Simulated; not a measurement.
C: single-point calculation

The run: single-point calculation of C (P6₃/mmc, 4 atoms in the cell). Method and program: DFT, PBE, dispersion d3bj, plane waves, PAW, no spin polarisation.

The structure derives from a Materials Project entry. Some settings of this run were made unusual or wrong on purpose.

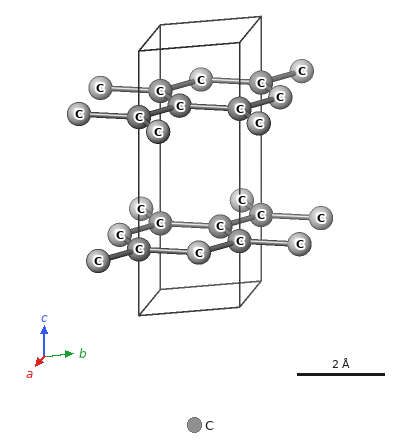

*The structure (ball-and-stick view of the cell of the calculation, seen slightly off an axis; neighbours outside the cell are drawn fainter).*

Near neighbours in the crystal (not all of them lie inside the picture): C has 3 C at 1.42 Å.

Input
```yaml
crystal:
  lattice:
    - [2.4593679314, 0.0, 0.0]
    - [-1.2296839657, 2.1298751059, 0.0]
    - [0.0, 0.0, 6.3428032547]
  atoms:
    - { symbol: C, position: [0.0, 0.0, 0.7500079809] }
    - { symbol: C, position: [0.0, 0.0, 0.2499920191] }
    - { symbol: C, position: [0.3333333333, 0.6666666667, 0.2499829553] }
    - { symbol: C, position: [0.6666666667, 0.3333333333, 0.7500170447] }
basis:
  ecutwfc: 420
kpoints:
  mp_grid: { grid: [18, 18, 2] }
hamiltonian:
  xc: pbe
  dispersion: d3bj
scf:
  occupations: { method: gaussian, width: 0.1 }
  mixing: { algorithm: anderson, beta: 0.001, ndim: 1 }
  max_iter: 60
output:
  forces: true
  eigenvalues: true
  stress: true
```

Hardware: 1 thread of Arm Neoverse V2, 24 GiB of memory available, shared host.

Launched with:
```bash
dft run input.yaml --threads 1 --pin off --max-ram 2560MiB --backend cpu --events-out ev --progress --plain --runs-dir out
```

The program's output
```
Engine: dft, aarch64-unknown-linux-gnu
Pseudopotentials: kind: paw
Pseudopotential: C, paw, valence charge 4, recommended cutoff 420 eV (normal), C.paw
Functional definition: PBE
  parameter kappa = 0.804
  parameter beta = 0.06672455060314922
  exchange = pbe_x(kappa = kappa, mu = beta*pi^2/3)
  correlation = pbe_c(beta = beta)
Crystal: 4 atoms, lattice volume = 33.225 Å³
Basis set: ecut = 420 eV, 639 PW (Γ), exchange–correlation on 36×36×90 points (8 copies of the dense FFT grid, shifted against one another)
Bands: 12, of which v1, the nominal top of the filled ones, is band 8 counted from 1 (7 counted from 0)
Symmetry: 12 space group operations
Space group: P-3m1 (ITA 164), of the structure as read, at distance tolerance 3.2e-5 Å
k-points: 74 of 648
Non-local potential: C, projectors of the file, l = 0: 2, l = 1: 2, l = 2: 1
PAW form: soft (Blöchl's): semilocal exchange-correlation on the pseudo side does not see the compensation charge
PAW one-centre angular grid: C, 110 points (default); XC on 64 Gauss nodes
Initial density: superposition of atomic densities (neutral atoms: chi_scale 0, normalization atom), corrected by the library's trained network
Initial wavefunctions: pseudopotential atomic-orbital guess
Functional: x = pbe(κ = 0.804, μ = 0.2195149727645171), c = pbe(β = 0.06672455060314922)
SCF iter   1: F=—  HF=-1004.317957 eV  |F-HF|=—  |Δ(HF+E_count)|=         —  Δρ=2.76e-3  dr2=1.52e-3  ethr=1.77e-3  ⟨swp⟩=4.8  Hψ=4650  notcnv=0
preconditioner: auto → Kerker (q_TF=auto, 2.415 Å⁻¹)  [metal: Δε(μ)=0.046 eV  Ē_g=15.879 eV  σ=0.100 eV  W_gap=0.25  n_scr=4 (ndim 1)  ℏωp=25.8 eV  f_vac=0.000  D(μ)=0.20/eV (n_scr^D=2)]
SCF iter   2: F=—  HF=-1004.318410 eV  |F-HF|=—  |Δ(HF+E_count)|=   4.53e-4  Δρ=2.82e-3  dr2=1.61e-3  ethr=9.53e-6  ⟨swp⟩=2.2  Hψ=1879  notcnv=0
SCF iter   3: F=—  HF=-1004.318413 eV  |F-HF|=—  |Δ(HF+E_count)|=   2.84e-6  Δρ=2.82e-3  dr2=1.61e-3  ethr=9.53e-6  ⟨swp⟩=1.0  Hψ=888  notcnv=0
SCF iter   4: F=—  HF=-1004.318415 eV  |F-HF|=—  |Δ(HF+E_count)|=   1.78e-6  Δρ=2.82e-3  dr2=1.61e-3  ethr=9.53e-6  ⟨swp⟩=1.0  Hψ=888  notcnv=0
SCF iter   5: F=—  HF=-1004.318415 eV  |F-HF|=—  |Δ(HF+E_count)|=   7.51e-7  Δρ=2.82e-3  dr2=1.61e-3  ethr=9.53e-6  ⟨swp⟩=1.0  Hψ=888  notcnv=0
SCF iter   6: F=—  HF=-1004.318416 eV  |F-HF|=—  |Δ(HF+E_count)|=   8.07e-7  Δρ=2.81e-3  dr2=1.60e-3  ethr=9.53e-6  ⟨swp⟩=1.0  Hψ=888  notcnv=0
SCF iter   7: F=—  HF=-1004.318417 eV  |F-HF|=—  |Δ(HF+E_count)|=   1.26e-6  Δρ=2.81e-3  dr2=1.60e-3  ethr=9.53e-6  ⟨swp⟩=1.0  Hψ=888  notcnv=0
SCF iter   8: F=—  HF=-1004.318418 eV  |F-HF|=—  |Δ(HF+E_count)|=   2.64e-7  Δρ=2.81e-3  dr2=1.59e-3  ethr=9.53e-6  ⟨swp⟩=1.0  Hψ=889  notcnv=0
SCF iter   9: F=—  HF=-1004.318418 eV  |F-HF|=—  |Δ(HF+E_count)|=   5.95e-7  Δρ=2.80e-3  dr2=1.59e-3  ethr=9.53e-6  ⟨swp⟩=1.0  Hψ=890  notcnv=0
SCF iter  10: F=—  HF=-1004.318419 eV  |F-HF|=—  |Δ(HF+E_count)|=   1.23e-6  Δρ=2.80e-3  dr2=1.59e-3  ethr=9.53e-6  ⟨swp⟩=1.0  Hψ=888  notcnv=0
SCF iter  11: F=—  HF=-1004.318420 eV  |F-HF|=—  |Δ(HF+E_count)|=   9.76e-7  Δρ=2.80e-3  dr2=1.58e-3  ethr=9.53e-6  ⟨swp⟩=1.0  Hψ=890  notcnv=0
SCF iter  12: F=—  HF=-1004.318421 eV  |F-HF|=—  |Δ(HF+E_count)|=   8.92e-7  Δρ=2.79e-3  dr2=1.58e-3  ethr=9.53e-6  ⟨swp⟩=1.0  Hψ=888  notcnv=0
SCF iter  13: F=—  HF=-1004.318422 eV  |F-HF|=—  |Δ(HF+E_count)|=   8.87e-7  Δρ=2.79e-3  dr2=1.58e-3  ethr=9.53e-6  ⟨swp⟩=1.0  Hψ=888  notcnv=0
SCF iter  14: F=—  HF=-1004.318423 eV  |F-HF|=—  |Δ(HF+E_count)|=   1.25e-6  Δρ=2.79e-3  dr2=1.57e-3  ethr=9.53e-6  ⟨swp⟩=1.0  Hψ=888  notcnv=0
SCF iter  15: F=—  HF=-1004.318424 eV  |F-HF|=—  |Δ(HF+E_count)|=   9.89e-7  Δρ=2.79e-3  dr2=1.57e-3  ethr=9.53e-6  ⟨swp⟩=1.0  Hψ=888  notcnv=0
SCF iter  16: F=—  HF=-1004.318425 eV  |F-HF|=—  |Δ(HF+E_count)|=   8.66e-7  Δρ=2.78e-3  dr2=1.57e-3  ethr=9.53e-6  ⟨swp⟩=1.0  Hψ=889  notcnv=0
SCF iter  17: F=—  HF=-1004.318426 eV  |F-HF|=—  |Δ(HF+E_count)|=   1.07e-6  Δρ=2.78e-3  dr2=1.56e-3  ethr=9.53e-6  ⟨swp⟩=1.0  Hψ=888  notcnv=0
SCF iter  18: F=—  HF=-1004.318427 eV  |F-HF|=—  |Δ(HF+E_count)|=   6.23e-7  Δρ=2.78e-3  dr2=1.56e-3  ethr=9.53e-6  ⟨swp⟩=1.0  Hψ=889  notcnv=0
SCF iter  19: F=—  HF=-1004.318428 eV  |F-HF|=—  |Δ(HF+E_count)|=   1.20e-6  Δρ=2.77e-3  dr2=1.55e-3  ethr=9.53e-6  ⟨swp⟩=1.0  Hψ=890  notcnv=0
SCF iter  20: F=—  HF=-1004.318429 eV  |F-HF|=—  |Δ(HF+E_count)|=   7.02e-7  Δρ=2.77e-3  dr2=1.55e-3  ethr=9.53e-6  ⟨swp⟩=1.0  Hψ=888  notcnv=0
SCF iter  21: F=—  HF=-1004.318430 eV  |F-HF|=—  |Δ(HF+E_count)|=   8.02e-7  Δρ=2.77e-3  dr2=1.55e-3  ethr=9.53e-6  ⟨swp⟩=1.0  Hψ=888  notcnv=0
SCF iter  22: F=—  HF=-1004.318431 eV  |F-HF|=—  |Δ(HF+E_count)|=   1.27e-6  Δρ=2.76e-3  dr2=1.54e-3  ethr=9.53e-6  ⟨swp⟩=1.0  Hψ=888  notcnv=0
SCF iter  23: F=—  HF=-1004.318432 eV  |F-HF|=—  |Δ(HF+E_count)|=   1.21e-6  Δρ=2.76e-3  dr2=1.54e-3  ethr=9.53e-6  ⟨swp⟩=1.0  Hψ=888  notcnv=0
SCF iter  24: F=—  HF=-1004.318433 eV  |F-HF|=—  |Δ(HF+E_count)|=   1.11e-6  Δρ=2.76e-3  dr2=1.54e-3  ethr=9.53e-6  ⟨swp⟩=1.0  Hψ=888  notcnv=0
SCF iter  25: F=—  HF=-1004.318434 eV  |F-HF|=—  |Δ(HF+E_count)|=   1.03e-6  Δρ=2.76e-3  dr2=1.53e-3  ethr=9.53e-6  ⟨swp⟩=1.0  Hψ=888  notcnv=0
SCF iter  26: F=—  HF=-1004.318435 eV  |F-HF|=—  |Δ(HF+E_count)|=   6.14e-7  Δρ=2.75e-3  dr2=1.53e-3  ethr=9.53e-6  ⟨swp⟩=1.0  Hψ=888  notcnv=0
SCF iter  27: F=—  HF=-1004.318436 eV  |F-HF|=—  |Δ(HF+E_count)|=   1.08e-6  Δρ=2.75e-3  dr2=1.53e-3  ethr=9.53e-6  ⟨swp⟩=1.0  Hψ=888  notcnv=0
SCF iter  28: F=—  HF=-1004.318437 eV  |F-HF|=—  |Δ(HF+E_count)|=   6.89e-7  Δρ=2.75e-3  dr2=1.52e-3  ethr=9.53e-6  ⟨swp⟩=1.0  Hψ=888  notcnv=0
SCF iter  29: F=—  HF=-1004.318438 eV  |F-HF|=—  |Δ(HF+E_count)|=   8.99e-7  Δρ=2.74e-3  dr2=1.52e-3  ethr=9.52e-6  ⟨swp⟩=1.0  Hψ=889  notcnv=0
SCF iter  30: F=—  HF=-1004.318439 eV  |F-HF|=—  |Δ(HF+E_count)|=   1.29e-6  Δρ=2.74e-3  dr2=1.52e-3  ethr=9.50e-6  ⟨swp⟩=1.0  Hψ=889  notcnv=0
SCF iter  31: F=—  HF=-1004.318440 eV  |F-HF|=—  |Δ(HF+E_count)|=   1.08e-6  Δρ=2.74e-3  dr2=1.51e-3  ethr=9.47e-6  ⟨swp⟩=1.0  Hψ=889  notcnv=0
SCF iter  32: F=—  HF=-1004.318462 eV  |F-HF|=—  |Δ(HF+E_count)|=   2.24e-5  Δρ=2.73e-3  dr2=1.51e-3  ethr=6.25e-6  ⟨swp⟩=1.5  Hψ=2619  notcnv=0
Mixer restart at iter 32: flushing history
iteration 32: the SCF's residuals had fallen too slowly under its mixing. It goes on by minimising its free energy, and can end on another state than longer mixing would; under `scf.algorithm: density_mixing` no SCF does so, but by `scf.convergence.dm_fallback`
SCF iter  33: F=—  HF=-1004.319683 eV  |F-HF|=—  |Δ(HF+E_count)|=   1.22e-3  Δρ=8.32e-4  dr2=2.18e-4  ethr=6.25e-6  ⟨swp⟩=3.1  Hψ=9347  notcnv=0
SCF iter  34: F=—  HF=-1004.319609 eV  |F-HF|=—  |Δ(HF+E_count)|=   7.44e-5  Δρ=9.22e-5  dr2=2.91e-6  ethr=1.36e-6  ⟨swp⟩=2.4  Hψ=4223  notcnv=0
SCF iter  35: F=—  HF=-1004.319609 eV  |F-HF|=—  |Δ(HF+E_count)|=   4.61e-7  Δρ=1.59e-5  dr2=5.14e-8  ethr=6.25e-10  ⟨swp⟩=3.3  Hψ=3871  notcnv=0
SCF iter  36: F=-1004.319609 eV  HF=-1004.319609 eV  |F-HF|=4.03e-10  |Δ(HF+E_count)|=   9.75e-9  Δρ=1.73e-6  dr2=6.13e-10  ethr=3.21e-10  ⟨swp⟩=2.5  Hψ=3042  notcnv=0
SCF iter  37: F=-1004.319609 eV  HF=-1004.319609 eV  |F-HF|=4.03e-10  |Δ(HF+E_count)|=  1.14e-12  Δρ=1.73e-6  dr2=6.14e-10  ethr=3.83e-12  ⟨swp⟩=1.2  Hψ=3016  notcnv=0
SCF 1 converged in 37 iterations: F = -1004.319609 eV  dr2 = 6.14e-10
  greatest PAW one-centre occupation: 0.675 electrons in one spin orbital (limit 2), on the C atom at site 1 (counted from 0), in its partial waves of l = 0
```

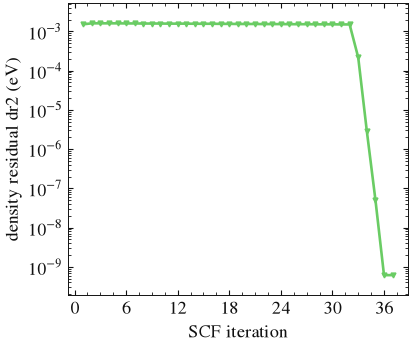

*Convergence of the self-consistent field: density residual dr2 against the SCF iteration.*

The residual lingers near 1.5 × 10⁻³ from about step 1 to 32 before it falls again.

```
SCF converged after 37 iterations
Free energy (F): -1004.319609 eV
Harris-Foulkes:  -1004.319609 eV  (|F-HF|=4.03e-10)
Internal energy: -1004.318629 eV  (E = F + TS)
E sigma→0 (E₀):  -1004.319119 eV
Entropy (-TS):   -0.000979 eV (-0.245 meV/atom)
Fermi energy:    7.659356 eV
--- Per-component energies (eV) ---
  E_band       = -23.446089
  E_kinetic    = 364.934944
  E_local      = -555.828403  (includes V_loc(G=0)·N_el)
  E_nonlocal   = 109.459875
  E_hartree    = 161.819641
  E_xc         = -192.434392
  E_vxc        = -238.323177  (∫ρ·V_xc dr)
  E_paw        = -397.470398  (= ΣΔE_a)
  E_vpaw       = -27.328771  (= ΣTr[D̂ρ^β])
  E_aug_tail   = 0.000027  (compensation charges beyond the density's cutoff)
  E_ewald      = -494.131517
  E_disp       = -0.668405  (pairwise vdW)
  E_smearing   = -0.000979  (= −TS)
  E_closure    = -0.000000  (closes the sum)
  Σ components = -1004.319609   (vs F -1004.319609, Δ=0.00e0)
--- Forces (eV/Å), atoms counted from 1 ---
  atom   1  C      0.00000000     0.00000000     0.00086055
  atom   2  C      0.00000000    -0.00000000    -0.00086055
  atom   3  C      0.00000000     0.00000000     0.00107809
  atom   4  C     -0.00000000    -0.00000000    -0.00107809
  max |Σ_I F_I| component: 2.17e-19 eV/Å
--- Stress (GPa, compression-positive) ---
        3.010648       0.000000       0.000000
        0.000000       3.010648      -0.000000
        0.000000      -0.000000       3.003713
  P = ⅓ Tr σ = 3.0083 GPa (30.083 kbar)
--- Band table (eV; the first three rows and the last of 74) ---
  k-point 0: bands = ["-12.1009", "-11.6445", "-1.1456", "1.4397", "4.6658", "4.6658", "4.6979", "4.6979", "12.4754", "16.0583", "16.0583", "16.1409"]
  k-point 1: bands = ["-11.8838", "-11.8836", "0.0072", "0.0077", "4.6822", "4.6822", "4.6822", "4.6822", "15.5847", "15.5860", "16.0993", "16.0993"]
  k-point 2: bands = ["-12.0267", "-11.5722", "-1.0551", "1.5231", "4.3610", "4.4055", "4.5038", "4.5446", "12.5618", "16.0886", "16.1916", "16.3753"]
  k-point 73: bands = ["-4.9197", "-4.9196", "-4.9075", "-4.9075", "-2.9125", "-2.9125", "7.6591", "7.6594", "7.6908", "7.6908", "17.8237", "17.8237"]
```

Outcome

- outcome: converged
- space group (tolerance 0.01 Å): P6₃/mmc (194)
- electrons treated: 16
- free energy: −1004.3196 eV
- Fermi energy: 7.659 eV
- gap on the k-point mesh: none (metallic)
- pressure: 3.01 GPa
- largest force (length of the vector): 0.001 eV/Å
- wall time: 7.4 s
- peak memory: 0.32 GiB

Notes

A setting was made wrong on purpose: mixing far too weak (`scf.mixing`). The run converged; whether the setting changed the result can't be told without a sound run beside it.
